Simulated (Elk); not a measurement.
System: Te, space group R-3m (No. 166).

Starting cell:
```cif
data_structure
_symmetry_space_group_name_H-M 'P 1'
_symmetry_Int_Tables_number 1
_cell_length_a 3.1542
_cell_length_b 3.1542
_cell_length_c 3.1542
_cell_angle_alpha 93.951
_cell_angle_beta 93.951
_cell_angle_gamma 93.951
_cell_volume 31.15
loop_
_atom_site_label
_atom_site_type_symbol
_atom_site_fract_x
_atom_site_fract_y
_atom_site_fract_z
_atom_site_occupancy
Te1 Te 0.50000 0.50000 0.50000 1
```

Calculation (Elk 11.2.3 (patched build)): all-electron LAPW DFT, no spin polarisation; energies at scaled volumes of the given cell, shape and fractions fixed, counted from the fit's minimum, third-order Birch-Murnaghan fit. Level: PBE.

- k mesh: 9×9×9
- occupations: Fermi–Dirac
- smearing width: 0.05 eV
- potentials: APW+lo converged
- program settings: rgkmax 10

What does the calculation give for the energy against volume? The volume takes the values 29.28, 29.90, 30.52, 31.15, 31.77, 32.39, 33.02 Å³/atom.

A third-order Birch–Murnaghan fit gives V0 = 32.67 Å³/atom, B0 = 49.9 GPa and B′ = 4.5. The energy is 66.88 meV/atom at volume 29.28 Å³/atom and 0.57 meV/atom at 33.02 Å³/atom; the lowest computed point is at volume 32.39 Å³/atom (0.36 meV/atom), and no other minimum shows.

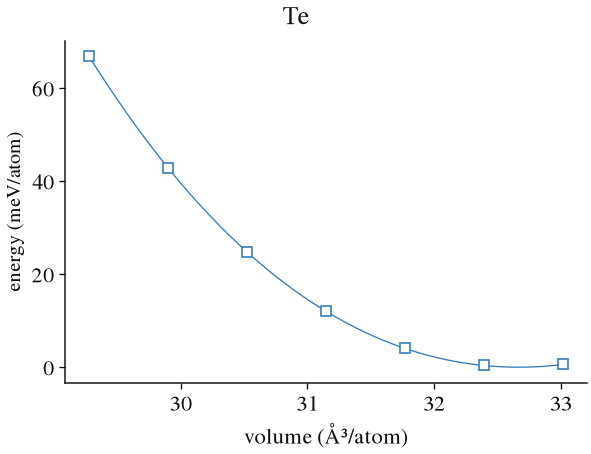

Note: shape and atomic fractions are frozen while scaling, which makes layered, chain and framework solids too stiff.

Timing: the PBE single point behind this took 1.9 min (wall time) on 4 threads of Arm Neoverse V1. The command was `OMP_NUM_THREADS=4 elk`. The host was shared with other jobs, which can slow a run.
